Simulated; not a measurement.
# BN: a line through a two-coordinate scan

How does the energy of BN (P4_2/mnm, No. 136; 8 atoms in the cell) vary with normal strain along z, at engineering shear strain xz = −10.5 %?

Program: an electronic-structure code. Level of theory: DFT PBEsol, scalar-relativistic, plane waves, PAW. These are calculated values, not measurements.

12 further runs of the same task are left out: 12 set aside as unsound or not needed. Runs told in other sessions of the task aren't counted.

## 1. The starting structure

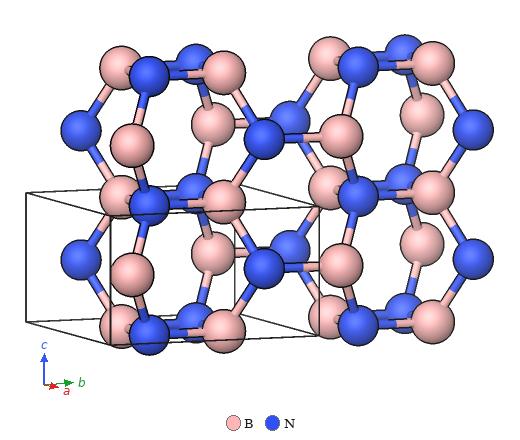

Start, viewed slightly off an axis; boron pink, nitrogen blue. 1×2×2 cells are drawn. Atoms on the faces are drawn again on the opposite ones.

Structure file:

```cif
data_structure
_symmetry_space_group_name_H-M 'P4_2/mnm'
_symmetry_Int_Tables_number 136
_cell_length_a 4.3982
_cell_length_b 4.3982
_cell_length_c 2.5380
_cell_angle_alpha 90.000
_cell_angle_beta 90.000
_cell_angle_gamma 90.000
_cell_volume 49.10
loop_
_atom_site_label
_atom_site_type_symbol
_atom_site_symmetry_multiplicity
_atom_site_Wyckoff_symbol
_atom_site_fract_x
_atom_site_fract_y
_atom_site_fract_z
_atom_site_occupancy
B1 B 4 f 0.17413 0.82587 0.50000 1
N1 N 4 g 0.81239 0.81239 0.50000 1
```

It goes back to an entry of the Materials Project, which need not be the stable form.

This cell was relaxed beforehand with the same method: volume 6.14 Å³/atom, gap on the mesh 4.60 eV.

## 2. The scan

The energy is mapped over two homogeneous strains (x along [1 0 0], y along [0 1 0], z along [0 0 1] of the conventional cell).

First coordinate, engineering shear strain xz: 9 values from −14.0 %. Second coordinate, normal strain along z: 9 values from −11.00 %.

Nothing else is relaxed (fractional coordinates fixed). Energies count from the relaxed crystal. Points are written as (first, second).

## 3. The run at (−10.5 %, −11.00 %)

input.yaml

```yaml
crystal:
  lattice:
    - [4.3982250342, 0.0, -0.2309068143]
    - [0.0, 4.3982250342, 0.0]
    - [-0.1332467726, 0.0, 2.2588500498]
  atoms:
    - { symbol: B, position: [0.1741337327, 0.8258662673, 0.5] }
    - { symbol: B, position: [0.3258662673, 0.3258662673, 0.0] }
    - { symbol: B, position: [0.6741337327, 0.6741337327, 0.0] }
    - { symbol: B, position: [0.8258662673, 0.1741337327, 0.5] }
    - { symbol: "N", position: [0.8123909516, 0.8123909516, 0.5] }
    - { symbol: "N", position: [0.3123909516, 0.6876090484, 0.0] }
    - { symbol: "N", position: [0.6876090484, 0.3123909516, 0.0] }
    - { symbol: "N", position: [0.1876090484, 0.1876090484, 0.5] }
basis:
  ecutwfc: 520.0
kpoints:
  mp_grid: { grid: [6, 6, 10] }
hamiltonian:
  xc: pbesol
  pseudopotentials: { kind: paw, paw: { folder: soft_1 } }
scf:
  occupations: { method: gaussian, width: 0.05 }
output:
  forces: true
  stress: true
  eigenvalues: true
  write_density: true
  write_potential: true
  elf: true
  volumetric_format: npy
```

Launch:

```sh
$ dft run input.yaml --threads 2 --pin off --max-ram 4096MiB --backend cpu --events-out ev --progress --plain --runs-dir out
```

What it wrote, shortened:

```text
Warning: <dir> the record states the generating functional pbe (its physics header spells it `PBE`), which answers neither for hamiltonian.xc's functional nor for the pbesol family's — results may be inconsistent (PPs are generated against a specific XC)
[...]
Warning: RAYON_NUM_THREADS=2 ignored (pool sized by the plan → 2); use --threads N
[...]
Pseudopotentials: kind: paw
Pseudopotential: B, paw, valence charge 3, recommended cutoff 420 eV (normal), <dir>
Pseudopotential: N, paw, valence charge 5, recommended cutoff 420 eV (normal), <dir>
Functional definition: PBEsol
[...]
Crystal: 8 atoms, lattice volume = 43.561 Å³
Basis set: ecut = 520 eV, 1175 PW (Γ), exchange–correlation on 72×72×36 points (8 copies of the dense FFT grid, shifted against one another)
Bands: 24, of which v1, the nominal top of the filled ones, is band 16 counted from 1 (15 counted from 0)
Symmetry: 4 space group operations
Space group: P21/c (ITA 14), of the structure as read, at distance tolerance 3.5e-5 Å
k-points: 128 of 360
[...]
SCF iter   1: F=—  HF=-2135.547387 eV  |F-HF|=—  |Δ(HF+E_count)|=         —  Δρ=1.81e-1  dr2=1.13e1  ethr=3.10e-3  ⟨swp⟩=6.4  Hψ=15012  notcnv=0  defer=5
[...]
SCF iter   7: F=-2131.292114 eV  HF=-2131.292114 eV  |F-HF|=4.07e-9  |Δ(HF+E_count)|=   2.99e-8  Δρ=6.57e-6  dr2=5.76e-9  ethr=3.13e-10  ⟨swp⟩=15.0  Hψ=22647  notcnv=0
[...]
SCF converged after 7 iterations
Free energy (F): -2131.292114 eV
[...]
E sigma→0 (E₀):  -2131.292114 eV
Fermi energy:    14.800334 eV
[...]
--- Forces (eV/Å), atoms counted from 1 ---
  atom   1  B     -1.03963564     1.16684710    -1.84027256
  atom   2  B      1.03963564     1.16684710     1.84027256
  atom   3  B     -1.03963564    -1.16684710    -1.84027256
  atom   4  B      1.03963564    -1.16684710     1.84027256
  atom   5  N      1.30581508     1.56106817     2.15026037
  atom   6  N      1.30581508    -1.56106817     2.15026037
  atom   7  N     -1.30581508     1.56106817    -2.15026037
  atom   8  N     -1.30581508    -1.56106817    -2.15026037
[...]
--- Stress (GPa, compression-positive) ---
       20.657939      -0.000000      47.133159
       -0.000000      18.344107      -0.000000
       47.133155      -0.000000     164.673304
  P = ⅓ Tr σ = 67.8918 GPa (678.918 kbar)
--- Band table (eV; the first three rows and the last of 128) ---
  k-point 0: bands = ["-9.0810", "-5.1140", "-5.0331", "-4.4167", "0.9172", "1.8321", "3.9722", "4.0242", "5.9662", "8.9193", "10.8449", "11.2231", "12.0502", "12.1053", "12.6596", "12.7013", "19.6580", "19.8013", "20.5554", "20.6677", "21.9457", "22.1926", "23.7817", "26.3427"]
[...]
```

Run time: 14 s. Hardware: 2 threads of Arm Neoverse N1, shared host; peak memory 0.41 GiB.

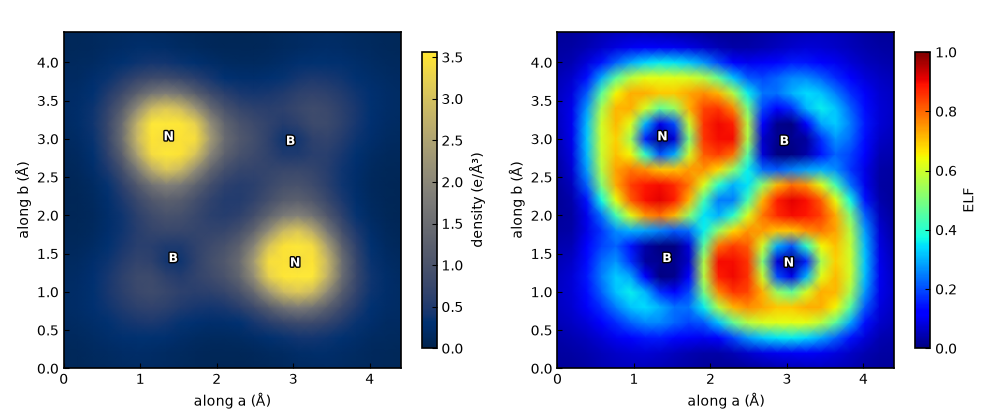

Density (left) and ELF (right) in a lattice plane of the grid's cell (edges 4.40 and 4.40 Å, at 0.000 of the third edge), which holds B and N. Only atoms in the plane are labelled. Both are smooth fields of the valence electrons: close to the nuclei they are not physical.

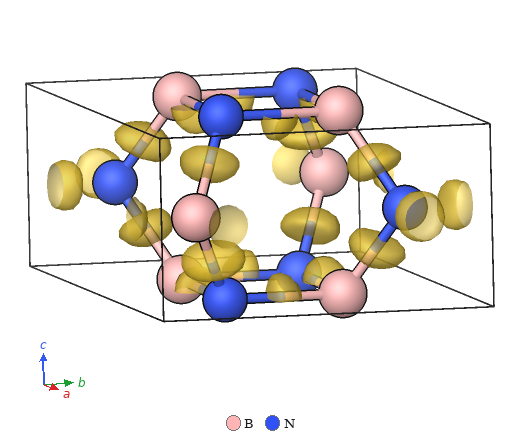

Surface of ELF = 0.85, drawn in one cell.

The highest ELF values outside the cores: 0.93 on the B–N line, 0.7 Å from B.

Energy on the map's scale: 397 meV/atom.

## 4. Point (−10.5 %, −5.50 %)

input.yaml: that of step 3 with these lines changed.

```diff
@@ -4,3 +4,3 @@
     - [0.0, 4.3982250342, 0.0]
-    - [-0.1332467726, 0.0, 2.2588500498]
+    - [-0.1332467726, 0.0, 2.3984419068]
   atoms:
@@ -27,5 +27 @@
   eigenvalues: true
-  write_density: true
-  write_potential: true
-  elf: true
-  volumetric_format: npy
```

Launch:

```sh
$ dft run input.yaml --threads 2 --pin off --max-ram 4096MiB --backend cpu --events-out ev --progress --plain --runs-dir out
```

What it wrote, shortened:

```text
[...]
SCF converged after 7 iterations
Free energy (F): -2133.261733 eV
[...]
E sigma→0 (E₀):  -2133.261733 eV
Fermi energy:    13.839296 eV
[...]
--- Forces (eV/Å), atoms counted from 1 ---
  atom   1  B     -0.41434019     0.49507884    -1.05008022
  atom   2  B      0.41434019     0.49507884     1.05008022
  atom   3  B     -0.41434019    -0.49507884    -1.05008022
  atom   4  B      0.41434019    -0.49507884     1.05008022
  atom   5  N      0.56200561     0.74772815     1.35219463
  atom   6  N      0.56200561    -0.74772815     1.35219463
  atom   7  N     -0.56200561     0.74772815    -1.35219463
  atom   8  N     -0.56200561    -0.74772815    -1.35219463
[...]
--- Stress (GPa, compression-positive) ---
       10.939723       0.000000      41.682970
        0.000000       8.327664      -0.000000
       41.682971      -0.000000      69.779866
  P = ⅓ Tr σ = 29.6824 GPa (296.824 kbar)
--- Band table (eV; the first three rows and the last of 128) ---
  k-point 0: bands = ["-9.3512", "-5.3131", "-5.2378", "-4.8031", "0.8012", "1.5203", "3.6346", "3.6750", "5.4967", "7.1503", "9.2861", "9.6311", "11.0970", "11.3401", "11.5892", "11.6299", "19.3414", "19.3824", "19.6580", "19.8806", "20.2998", "20.5348", "21.6745"]
[...]
```

It took 11 s on 2 threads of Arm Neoverse N1, shared host; peak memory 0.41 GiB.

That is 151 meV/atom from the zero.

## 5. Point (−10.5 %, −2.75 %)

input.yaml: that of step 4 with these lines changed.

```diff
@@ -4,3 +4,3 @@
     - [0.0, 4.3982250342, 0.0]
-    - [-0.1332467726, 0.0, 2.3984419068]
+    - [-0.1332467726, 0.0, 2.4682378353]
   atoms:
```

Launch:

```sh
$ dft run input.yaml --threads 2 --pin off --max-ram 4096MiB --backend cpu --events-out ev --progress --plain --runs-dir out
```

What it wrote, shortened:

```text
Warning: <dir> the record states the generating functional pbe (its physics header spells it `PBE`), which answers neither for hamiltonian.xc's functional nor for the pbesol family's — results may be inconsistent (PPs are generated against a specific XC)
[...]
Warning: RAYON_NUM_THREADS=2 ignored (pool sized by the plan → 2); use --threads N
[...]
Pseudopotentials: kind: paw
Pseudopotential: B, paw, valence charge 3, recommended cutoff 420 eV (normal), <dir>
Pseudopotential: N, paw, valence charge 5, recommended cutoff 420 eV (normal), <dir>
Functional definition: PBEsol
[...]
Crystal: 8 atoms, lattice volume = 47.611 Å³
Basis set: ecut = 520 eV, 1293 PW (Γ), exchange–correlation on 72×72×40 points (8 copies of the dense FFT grid, shifted against one another)
Bands: 24, of which v1, the nominal top of the filled ones, is band 16 counted from 1 (15 counted from 0)
Symmetry: 4 space group operations
Space group: P21/c (ITA 14), of the structure as read, at distance tolerance 3.6e-5 Å
k-points: 128 of 360
[...]
SCF iter   7: F=-2133.709508 eV  HF=-2133.709508 eV  |F-HF|=9.12e-9  |Δ(HF+E_count)|=   1.15e-7  Δρ=9.05e-6  dr2=1.77e-8  ethr=3.13e-10  ⟨swp⟩=9.8  Hψ=15082  notcnv=0
[...]
SCF converged after 7 iterations
Free energy (F): -2133.709508 eV
[...]
E sigma→0 (E₀):  -2133.709508 eV
Fermi energy:    13.437778 eV
[...]
--- Forces (eV/Å), atoms counted from 1 ---
  atom   1  B     -0.22930222     0.29213672    -0.72139353
  atom   2  B      0.22930222     0.29213672     0.72139353
  atom   3  B     -0.22930222    -0.29213672    -0.72139353
  atom   4  B      0.22930222    -0.29213672     0.72139353
  atom   5  N      0.30671600     0.46521870     1.02045139
  atom   6  N      0.30671600    -0.46521870     1.02045139
  atom   7  N     -0.30671600     0.46521870    -1.02045139
  atom   8  N     -0.30671600    -0.46521870    -1.02045139
[...]
--- Stress (GPa, compression-positive) ---
        7.215829       0.000000      39.225667
        0.000000       4.528723       0.000000
       39.225668       0.000000      33.316710
  P = ⅓ Tr σ = 15.0204 GPa (150.204 kbar)
--- Band table (eV; the first three rows and the last of 128) ---
[... band rows left out ...]
[...]
```

Wall time 11 s (2 threads of Arm Neoverse N1, shared host); peak memory 0.41 GiB.

On the map this point reads 95 meV/atom.

## 6. Grid point (−10.5 %, 0.00 %)

input.yaml: that of step 5 with these lines changed.

```diff
@@ -4,3 +4,3 @@
     - [0.0, 4.3982250342, 0.0]
-    - [-0.1332467726, 0.0, 2.4682378353]
+    - [-0.1332467726, 0.0, 2.5380337638]
   atoms:
```

Launch:

```sh
$ dft run input.yaml --threads 2 --pin off --max-ram 4096MiB --backend cpu --events-out ev --progress --plain --runs-dir out
```

What it wrote, shortened:

```text
[...]
SCF converged after 7 iterations
Free energy (F): -2133.874791 eV
[...]
E sigma→0 (E₀):  -2133.874791 eV
Fermi energy:    13.073012 eV
[...]
--- Forces (eV/Å), atoms counted from 1 ---
  atom   1  B     -0.11335920     0.16111861    -0.43353421
  atom   2  B      0.11335920     0.16111861     0.43353421
  atom   3  B     -0.11335920    -0.16111861    -0.43353421
  atom   4  B      0.11335920    -0.16111861     0.43353421
  atom   5  N      0.11507049     0.25041880     0.73021803
  atom   6  N      0.11507049    -0.25041880     0.73021803
  atom   7  N     -0.11507049     0.25041880    -0.73021803
  atom   8  N     -0.11507049    -0.25041880    -0.73021803
[...]
--- Stress (GPa, compression-positive) ---
        4.053504       0.000000      36.948624
        0.000000       1.332445       0.000000
       36.948625       0.000000       2.834529
  P = ⅓ Tr σ = 2.7402 GPa (27.402 kbar)
--- Band table (eV; the first three rows and the last of 128) ---
  k-point 0: bands = ["-9.6074", "-5.5117", "-5.4414", "-5.2170", "0.7121", "1.2294", "3.3071", "3.3380", "4.9940", "5.6997", "8.0396", "8.3613", "9.9903", "10.5986", "10.6368", "10.8703", "17.3885", "17.7630", "18.9396", "19.0693", "19.2194", "20.0355", "20.8007"]
[...]
```

Run time: 11 s. Hardware: 2 threads of Arm Neoverse N1, shared host; peak memory 0.42 GiB.

Energy on the map's scale: 75 meV/atom.

[end of part 1 of 2]
